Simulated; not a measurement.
# H2O− (doublet): trial inputs and their diagnosis at angle H2–O1–H3 = 137.1°

2 inputs are run for H2O− (doublet) as typed; the log has to tell whether the result can be used and what must change.

Method: the settings change from run to run; program: unnamed code, Gaussian basis.

### 1 The geometry

The geometry derives from a PBE0/def2-TZVPD stationary point (not a proven minimum). One angle is set to the value named; bond lengths are kept.

3 atoms, charge -1, spin multiplicity 2.

Atoms are counted from 1 here; the program's logs count them from 0.

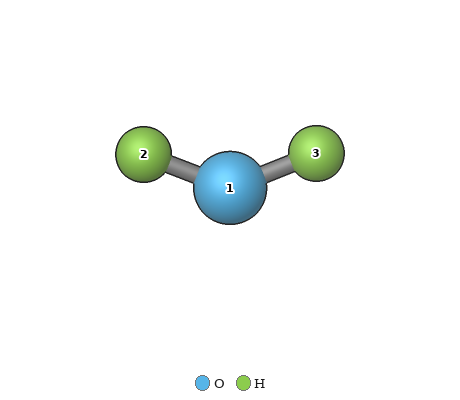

The structure; oxygen blue, hydrogen green; atoms are numbered from 1 in the order of the file.

### 2 Input 1

Contents of in.yaml:

```yaml
crystal:
  periodic: [false, false, false]
  atoms:
    - {symbol: O, position_ang: [0.000000, -0.039990, 0.000000]}
    - {symbol: H, position_ang: [0.000000, 0.317391, 0.909592]}
    - {symbol: H, position_ang: [0.000000, 0.317391, -0.909592]}
basis:
  gaussian: {orbitals: "6-31G*", fitting: {mean_field: def2-universal-jkfit}}
total_charge: -1
magnetization: {spin_polarized: false, initial_magnetization: 1}
correlation: {method: sc_nevpt2, electrons: outside_noble_gas, active_space: {window: {electrons: 4, orbitals: 3}}}
```

Run with:

```sh
> dft run in.yaml --threads 1 --pin off --events-out ev --progress --plain --max-ram 2393MiB
```

Output:

```text
Functional definition: HF
  name "HF"
  cite "Fock, Z. Phys. 61, 126 (1930) doi:10.1007/BF01340294"
  parent pbe
  exchange = exact_x
  correlation = 0
113 factors; integrals over basis functions are off by at most 2.4e-2 eV
mean field evaluation 1: about -2061.7924 eV, gradient 1.8e1 eV
mean field evaluation 2: about -2062.2776 eV, gradient 1.1e1 eV
mean field evaluation 4: about -2062.4820 eV, gradient 1.9e-1 eV
mean field evaluation 8: about -2062.2287 eV, gradient 3.8e0 eV
mean field -2062.48216809 eV, -75.7948216768 hartree, gradient 2.6e-6 eV, S^2 0.750000; 2 other end points of the search recorded, 0 dependent functions left out
reference -2062.48216809 eV, -75.7948216768 hartree; 6, 5 occupied and 13, 14 virtual orbitals, 113 factors
Error: 4 electrons in 3 orbitals form no window around the highest filled level of the reference
```

Wall time 0.09 s (1 thread of Intel Xeon 6975P-C, shared host).

Diagnosis: The run stopped with an error. The active window can't be built from these electrons and orbitals. To mend it, choose counts that fit the spin, the electrons and the basis.

### 3 Input 2

Contents of in.yaml:

```yaml
crystal:
  periodic: [false, false, false]
  atoms:
    - {symbol: O, position_ang: [0.000000, -0.039990, 0.000000]}
    - {symbol: H, position_ang: [0.000000, 0.317391, 0.909592]}
    - {symbol: H, position_ang: [0.000000, 0.317391, -0.909592]}
basis:
  gaussian: {orbitals: def2-mTZVP, fitting: {mean_field: def2-universal-jkfit}}
total_charge: -1
magnetization: {spin_polarized: false, initial_magnetization: 1}
correlation: {active_space: {ras: {orbitals: [4, 1, 24], electrons: 6, max_holes: 2, max_particles: 2}, fixed_orbitals: true}}
```

Same command.

Output:

```text
Functional definition: HF
  name "HF"
  cite "Fock, Z. Phys. 61, 126 (1930) doi:10.1007/BF01340294"
  parent pbe
  exchange = exact_x
  correlation = 0
113 factors; integrals over basis functions are off by at most 8.9e-1 eV
mean field evaluation 1: about -2064.3785 eV, gradient 2.2e1 eV
mean field evaluation 2: about -2065.0539 eV, gradient 1.7e1 eV
mean field evaluation 4: about -2065.4747 eV, gradient 3.3e-1 eV
mean field evaluation 8: about -2064.6720 eV, gradient 6.0e0 eV
mean field evaluation 16: about -2065.4755 eV, gradient 1.6e-6 eV
mean field -2065.47549655 eV, -75.9048244685 hartree, gradient 1.6e-6 eV, S^2 0.750000; 2 other end points of the search recorded, 0 dependent functions left out
reference -2065.47549655 eV, -75.9048244685 hartree; 6, 5 occupied and 24, 25 virtual orbitals, 113 factors
Error: 6 electrons in 29 orbitals form no window around the highest filled level of the reference
```

It took 0.09 s on 1 thread of Intel Xeon 6975P-C, shared host.

Diagnosis: The run stopped with an error. The electron count of the restricted space is wrong. Cure: count the correlated electrons again.

### 4 How the runs ended

```tsv
input	level	ended	cause	time
1	NEVPT2(4,3)/6-31G*	stopped by an error	the active window can't be built from these electrons and orbitals	0.09 s
2	CISD/def2-mTZVP	stopped by an error	the electron count of the restricted space is wrong	0.09 s
```

2 stopped by an error.
